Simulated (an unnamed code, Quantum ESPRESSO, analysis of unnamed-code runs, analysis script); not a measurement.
# Where V_N (site 1) puts its levels in Be3N2 (P6_3/mmc) (Quantum ESPRESSO)

Aim: transition levels and formation energies of V_N (site 1) in Be3N2 (P6_3/mmc), from a cell of 120 host atoms with 1 N taken out.

Program: Quantum ESPRESSO 7.5. Level of theory: Quantum ESPRESSO plane-wave DFT, PBEsol, GBRV 1.5 PBEsol potentials. Results are calculated unless marked as measured.

## Step 1: Set-up

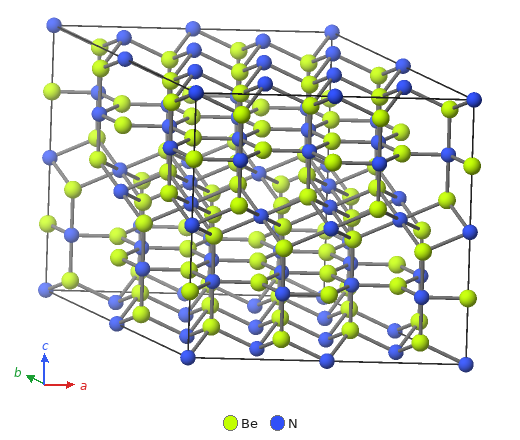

The starting structure, seen slightly off an axis (beryllium green, nitrogen blue). Some periodic images of atoms are drawn too.

The cell holds 119 atoms: 72 Be and 47 N. Cell: a = 9.834 Å, b = 9.834 Å, c = 9.713 Å, α = 90.0°, β = 90.0°, γ = 120.0°. It derives from Be3N2 (space group P6_3/mmc). Nearest the centre at fractional (0.500, 0.500, 0.500): Be94 at 1.81 Å, Be70 at 1.81 Å, Be95 at 1.81 Å, Be42 at 1.81 Å, Be6 at 1.81 Å, Be101 at 1.81 Å, Be103 at 2.43 Å, Be106 at 2.43 Å.

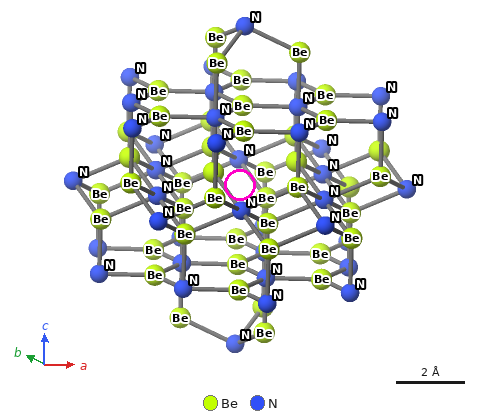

The atoms within 5 Å of the centre. A ring marks the centre wherever it is empty.

Screening for the image-charge correction: ε∞ = (4.54, 4.54, 5.47) along x, y and z, ε0 = (11.73, 11.73, 35.52) along x, y and z, from a response run on this crystal (DFPT, PBEsol, ph.x of Quantum ESPRESSO) at that run's own cell.

The cell's shortest repeat is 9.7 Å.

## Step 2: Quantum ESPRESSO: the charge states

Each charge needs its own total energy at its own relaxed structure. Quantum ESPRESSO starts from the structures that the unnamed code relaxed in the same cell. A uniform background keeps charged cells neutral.

Method: Quantum ESPRESSO plane-wave DFT, PBEsol, GBRV 1.5 PBEsol potentials. One state in full; the table below says how the others differ.

pw.in

```
&CONTROL
  calculation = 'relax'
  prefix = 'pwscf'
  outdir = './tmp'
  pseudo_dir = './pseudo'
  tprnfor = .true.
  disk_io = 'low'
  nstep = 70
  forc_conv_thr = 0.00078
  etot_conv_thr = 0.0001
/
&SYSTEM
  ibrav = 0
  nat = 119
  ntyp = 2
  ecutwfc = 40
  ecutrho = 324
  nbnd = 265
  occupations = 'fixed'
  tot_charge = 1
  nosym = .true.
/
&ELECTRONS
  conv_thr = 1d-07
  electron_maxstep = 100
  mixing_beta = 0.5
/
&IONS
  ion_dynamics = 'bfgs'
/
ATOMIC_SPECIES
Be     9.0122 be_pbesol_v1.4.uspp.F.UPF
N     14.0070 n_pbesol_v1.2.uspp.F.UPF
CELL_PARAMETERS angstrom
   8.5162338972    4.9168499798    0.0000000000
  -8.5162338972    4.9168499798    0.0000000000
   0.0000000000    0.0000000000    9.7126053568
ATOMIC_POSITIONS crystal
Be    -0.0002097186    0.3330258983    0.0776999682
Be     0.1669269622    0.1667387163    0.0768810582
[... 3 atom lines left out ...]
Be     0.3202274048    0.3200356735    0.5798708950
[... 35 atom lines left out ...]
Be     0.3202935448    0.4998647886    0.4198994545
[... 11 atom lines left out ...]
N      0.3339302975    0.6658146789    0.4998510614
[... 15 atom lines left out ...]
Be     0.5000664541    0.3201272836    0.4199007459
[... 12 atom lines left out ...]
N      0.6659974268    0.3337576468    0.4998750178
[... 10 atom lines left out ...]
Be     0.4998508154    0.6794143165    0.5798026421
Be     0.6796061402    0.4997057940    0.5798036576
[... 5 atom lines left out ...]
Be     0.6797390673    0.6795832319    0.4198286073
[... 1 atom line left out ...]
Be     0.4999607709    0.4997815007    0.2574807500
[... 2 atom lines left out ...]
Be     0.4999735563    0.4997941666    0.7422705204
[... 5 atom lines left out ...]
N      0.6660482527    0.8320292839    0.5000468526
N      0.8322011955    0.6658797833    0.5000202335
[... 5 atom lines left out ...]
N      0.8337132827    0.8335360842    0.7512456748
K_POINTS crystal
1
0.25 0.25 0.25 1.0
```

pp_potential.in

```
&INPUTPP
  prefix = 'pwscf'
  outdir = './tmp'
  filplot = 'potential.dat'
  plot_num = 11
/
&PLOT
  nfile = 1
  filepp(1) = 'potential.dat'
  iflag = 3
  output_format = 6
  fileout = 'potential.cube'
/
```

Command:

```console
> OMP_NUM_THREADS=1 mpirun -n 4 pw.x -in pw.in > pw.out
> OMP_NUM_THREADS=1 mpirun -n 4 pp.x -in pp_potential.in > pp_potential.out
```

Output:

```text
[shortened: banners, details of potentials and solvers, and blank lines are left out]
     one sub-group per band group will be used
     scalapack distributed-memory algorithm (size of sub-group:  2*  2 procs)
     bravais-lattice index     =            0
     lattice parameter (alat)  =      18.5830  a.u.
     unit-cell volume          =    5489.0461 (a.u.)^3
     number of atoms/cell      =          119
     number of atomic types    =            2
     number of electrons       =       522.00
     number of Kohn-Sham states=          265
     kinetic-energy cutoff     =      40.0000  Ry
     charge density cutoff     =     324.0000  Ry
     scf convergence threshold =      1.0E-07
     mixing beta               =       0.5000
     number of iterations used =            8  plain     mixing
     energy convergence thresh.=      1.0E-04
     force convergence thresh. =      7.8E-04
     Exchange-correlation= SLA  PW   PSX  PSC
                           (   1   4  10   8   0   0   0)
     nstep                     =           70
     crystal axes: (cart. coord. in units of alat)
               a(1) = (   0.866025   0.500000   0.000000 )
               a(2) = (  -0.866025   0.500000   0.000000 )
               a(3) = (   0.000000   0.000000   0.987686 )
     PseudoPot. # 1 for Be read from file:
     be_pbesol_v1.4.uspp.F.UPF
     Pseudo is Ultrasoft, Zval =  4.0
[...]
PseudoPot. # 2 for N  read from file:
     n_pbesol_v1.2.uspp.F.UPF
     Pseudo is Ultrasoft + core correction, Zval =  5.0
     atomic species   valence    mass     pseudopotential
     Be                4.00     9.01220     Be( 1.00)
     N                 5.00    14.00700     N ( 1.00)
     No symmetry found
     site n.     atom                  positions (alat units)
         1        Be     tau(   1) = (  -0.2885905   0.1664081   0.0767432  )
[...]
number of k points=     1
                       cart. coord. in units 2pi/alat
        k(    1) = (   0.0000000   0.5000000   0.2531169), wk =   2.0000000
     Dense  grid:   540513 G-vectors     FFT dimensions: ( 108, 108, 108)
     Smooth grid:   187693 G-vectors     FFT dimensions: (  75,  75,  75)
     starting charge     522.9880, renormalised to     522.0000
     Self-consistent Calculation
     iteration #  1     ecut=    40.00 Ry     beta= 0.50
     total energy              =   -2972.52344797 Ry
     estimated scf accuracy    <      18.37666507 Ry
     iteration #  2     ecut=    40.00 Ry     beta= 0.50
[...]
total energy              =   -2977.79029622 Ry
     estimated scf accuracy    <       0.00000065 Ry
     iteration # 12     ecut=    40.00 Ry     beta= 0.50
[...]
k = 0.0000 0.5000 0.2531 ( 23448 PWs)   bands (ev):
   -89.3563 -89.3562 -89.3382 -89.3381 -89.3358 -89.3357 -89.3261 -89.3250
[...]
highest occupied, lowest unoccupied level (ev):     8.5675   11.9663
!    total energy              =   -2977.79029640 Ry
     estimated scf accuracy    <       0.00000006 Ry
[...]
convergence has been achieved in  12 iterations
     Forces acting on atoms (cartesian axes, Ry/au):
     atom    1 type  1   force =     0.00003363   -0.00000032   -0.00026641
[...]
Total force =     0.003445     Total SCF correction =     0.000504
[...]
bfgs converged in   1 scf cycles and   0 bfgs steps
[...]
End of BFGS Geometry Optimization
     Final energy             =   -2977.7902964011 Ry
[...]
ATOMIC_POSITIONS (crystal)
Be              -0.0002097186        0.3330258983        0.0776999682
[...]
JOB DONE.
```

Wall time 1.9 min (4 MPI ranks of Intel Xeon Platinum 8559C (Emerald Rapids), shared host); peak memory 2.2 GiB.

The runs, on 4 MPI ranks of Intel Xeon Platinum 8559C (Emerald Rapids), shared host:

```
charge  moment held (μB)                k-points   occupations    outcome  force calls  largest force component (eV/Å)     time
    +1           no spin  one point at (¼, ¼, ¼)         fixed  converged            1                           0.018  1.9 min
    +3           no spin  one point at (¼, ¼, ¼)  0.01 eV wide  converged            1                           0.019  1.8 min
    +2                 1  one point at (¼, ¼, ¼)         fixed  converged            2                           0.010  4.9 min
     0                 1  one point at (¼, ¼, ¼)         fixed  converged            2                           0.016  5.2 min
```

## Step 3: Corrections and levels

A charged cell interacts with its periodic copies and the background. The energy of a point charge, screened by the host's static dielectric constant, removes the leading part. The potential at far atoms (Gaussian weight of 0.7 Å), less the host's and less the model's, gives a shift, which enters times the charge.

The host is the defect-free supercell at the same k-points; band edges come from the unit cell, dense mesh. Chemical potentials: Be (hcp) and N (N2 molecule), in the same program.

Quantum ESPRESSO, by state, in eV:

```
charge  moment (μB)  energy over the host, electrons at the valence top  point-charge term  shift at far sites  its spread  correction
    +1            0                                             276.084              0.119              -0.155       0.019      -0.036
    +3            0                                             274.623              1.072              -0.264       0.055       0.280
    +2            1                                             275.505              0.476              -0.206       0.035       0.065
     0            1                                             279.347              0.000              -0.123       0.017       0.000
```

Potentials at atomic sites for charge +1, some of the atoms:

```
 atom  distance from the model charge, at the starting site (Å)  potential less the host's (eV)  point-charge model (eV)
 Be94                                                     1.928                           0.254                   -0.151
  N54                                                     2.826                          -0.200                   -0.016
  N30                                                     2.919                          -0.152                   -0.106
Be102                                                     3.393                          -0.095                    0.017
 Be17                                                     3.759                          -0.130                    0.001
 N114                                                     4.090                          -0.118                    0.024
 Be92                                                     4.403                          -0.100                   -0.058
  Be5                                                     4.414                          -0.066                    0.055
  N22                                                     4.916                          -0.108                    0.056
  N28                                                     4.972                          -0.096                    0.057
 Be67                                                     5.255                          -0.123                    0.030
 Be73                                                     5.494                          -0.087                    0.059
  N53                                                     5.670                          -0.099                    0.068
 Be63                                                     5.970                          -0.119                    0.059
 Be75                                                     6.181                          -0.077                    0.069
```

Levels between the charges obtained, the lowest state of each, in eV from the valence top:

```
  level  corrected  uncorrected
(+3/+2)      0.667        0.882
(+2/+1)      0.478        0.578
 (+1/0)      3.300        3.264
```

Limit set by the element alone; other compounds of these elements are not counted. Chemical potentials from the elements' reference states: Be 0.00 eV, N -2.88 eV. Formation energy by charge state (Be-rich; gap 3.24 eV):

```
charge  at valence top (eV)  at conduction bottom (eV)  correction included (eV)
    +3                -1.28                       8.45                      0.28
    +2                -0.61                       5.87                      0.06
    +1                -0.13                       3.11                     -0.04
     0                 3.17                       3.17                      0.00
```

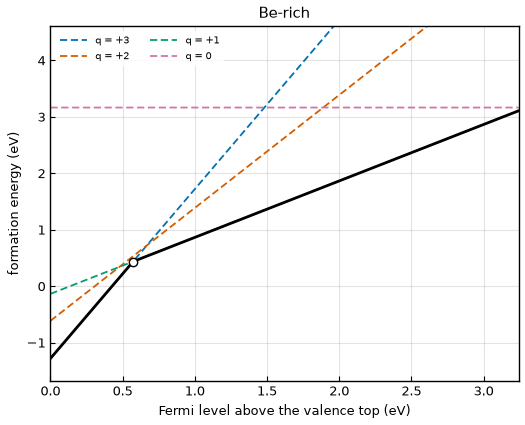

Formation energy against Fermi level; the thick line follows the lowest charge state and circles mark the transition levels.

Limit set by the element alone; other compounds of these elements are not counted. Chemical potentials from the elements' reference states: N 0.00 eV, Be -1.92 eV. Formation energies (N-rich), with the Fermi level at the valence top and at the conduction bottom (gap 3.24 eV):

```
charge  at valence top (eV)  at conduction bottom (eV)  correction included (eV)
    +3                 1.60                      11.33                      0.28
    +2                 2.27                       8.75                      0.06
    +1                 2.75                       5.99                     -0.04
     0                 6.05                       6.05                      0.00
```

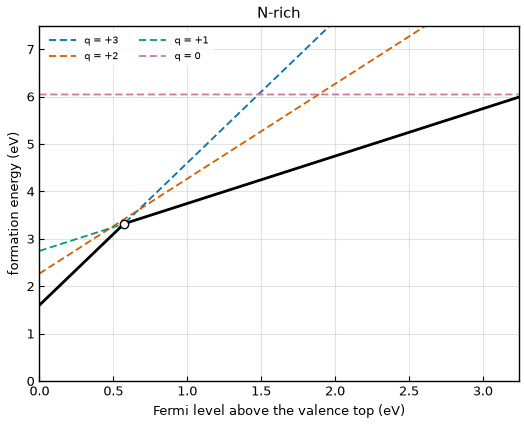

Formation energy against Fermi level; the thick line follows the lowest charge state and circles mark the transition levels.

## Step 4: Summary of results

```
gap of the host                                                                                            : 3.24 eV
level (plus 3/plus 1)                                                                                      : 0.57 eV above the valence top
formation energy at charge plus 3, Fermi level at the valence top, the exchanged atoms from their elements : 1.60 eV
formation energy at charge plus 2, Fermi level at the valence top, the exchanged atoms from their elements : 2.27 eV
formation energy at charge plus 1, Fermi level at the valence top, the exchanged atoms from their elements : 2.75 eV
```

In words: With Quantum ESPRESSO, V_N (site 1) has (+3/+1) at 0.57 eV above the valence top, in a gap of 3.24 eV (charges 0 to +3 were run). The largest correction, 0.280 eV at charge +3, is 1.072 eV from the point charge and -0.792 eV from the shift. Of the steps between neighbouring charges, (+1/0) (3.30 eV) lies outside the gap. Where such a step puts a carrier into a host band, it costs more at these k-points than at the band edge (no band-filling term is applied), and its value means little; where the carrier stays bound, the too small gap or a large relaxation puts the step outside. The step into charge +2 lies higher than the step out of it, so by these energies that charge is never the lowest (negative-U order). The potential shift scatters over the far sites; times the charge that is up to 0.16 eV, a measure of how far the corrections hold. Under Be-rich conditions the lowest formation energy of the charges run is negative for Fermi levels from 0.00 to 0.43 eV. The elemental reference is the N2 molecule, taken at 0 K, with no correction of the binding and no zero-point energy. Keep in mind: one k-point off the zone centre stands for the whole zone; the host was not tested for a distortion of lower energy; PBEsol makes the gap too small and tends to spread out bound carriers.

[Logs are printed without paths, hosts, clocks, repeated set-up lines and the standing remarks that a program may print on its own settings, such as how far it seeks lower states.]

[Hosts, paths, dates, database ids (printed as entryN), source tags and the programs' standing remarks are cut or masked in the printed files.]

[Where a table of states has a column of steps, it counts the stored structures, which are thinned; the runs took as many ionic steps or more.]

[For some hosts the program warned that the k-mesh of the response run may be too coarse for force constants and the static dielectric constant; such warnings are not shown here.]
